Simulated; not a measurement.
# Charge states of Cl_i in Li₂CdCl₄

A Cl interstitial, placed in a void with 7 neighbours (Cl_i) in Li₂CdCl₄ (Imma), in a supercell of 56 atoms, by r²SCAN, at geometries from PBEsol. Formation energies are given with chemical potentials of the pure elements. For Cl this is the Cl-rich limit, where the defect costs the least; other conditions shift all charge states alike. Each straight piece belongs to one charge state, whose charge is the slope; dots mark the transition levels.

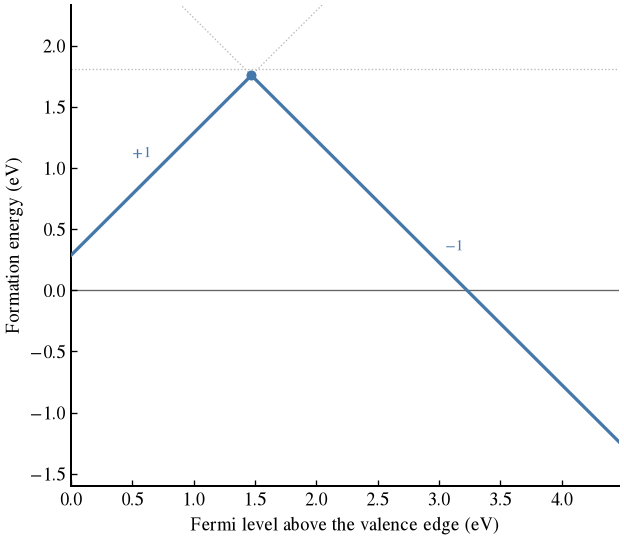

From the valence edge to the conduction edge the lowest charge state goes +1 → −1. The transition level is ε(+1/−1) = 1.47 eV, counted from the valence edge. 0 is never the lowest state: the defect goes from +1 straight to −1, which is called negative-U behaviour. The formation energy is negative above about 3.2 eV; the crystal would take up the defect until the Fermi level leaves that range.

| charge state | formation energy at the valence edge (eV) | at the conduction edge (eV) |
| --- | --- | --- |
| +1 | 0.28 | 4.75 |
| 0 | 1.81 | 1.81 |
| −1 | 3.23 | −1.24 |

Charge states from +1 to −1 were run. Only this site was run; in some charge states another one may be lower. The corrections for finite cell size reach 0.40 eV. The gap is 4.47 eV in r²SCAN, as a rule still less than the measured one. The host's structure is taken as given; whether Li₂CdCl₄ has it at room conditions isn't tested.

Values given without a source come from calculations.

Measured cost of this study's runs, whether or not they are used above, all on 4 threads of Arm Neoverse N1, shared host:

| run | level | formula | atoms | charge | k-mesh | cutoff | wall time |
| --- | --- | --- | --- | --- | --- | --- | --- |
| SCF | r2SCAN | Li16Cd8Cl33 | 57 | -1 | 1×1×1 | 500 eV | 59 s |
| SCF | r2SCAN, spin-polarised | Li16Cd8Cl33 | 57 | 0 | 1×1×1 | 500 eV | 3.3 min |
| SCF | r2SCAN | Li16Cd8Cl33 | 57 | +1 | 1×1×1 | 500 eV | 60 s |
| SCF | r2SCAN | Li2CdCl4 | 56 | 0 | 1×1×1 | 500 eV | 54 s |
| SCF and bands | r2SCAN | Li2CdCl4 | 14 | 0 | 5×5×5 | 500 eV | 76 s |
| place-levels (post-processing) | r2SCAN | Li16Cd8Cl33 | 57 | 0 | – | – | 0.33 s |

Each time is that of one step. Some steps read the files of earlier runs, which need not all be listed here.
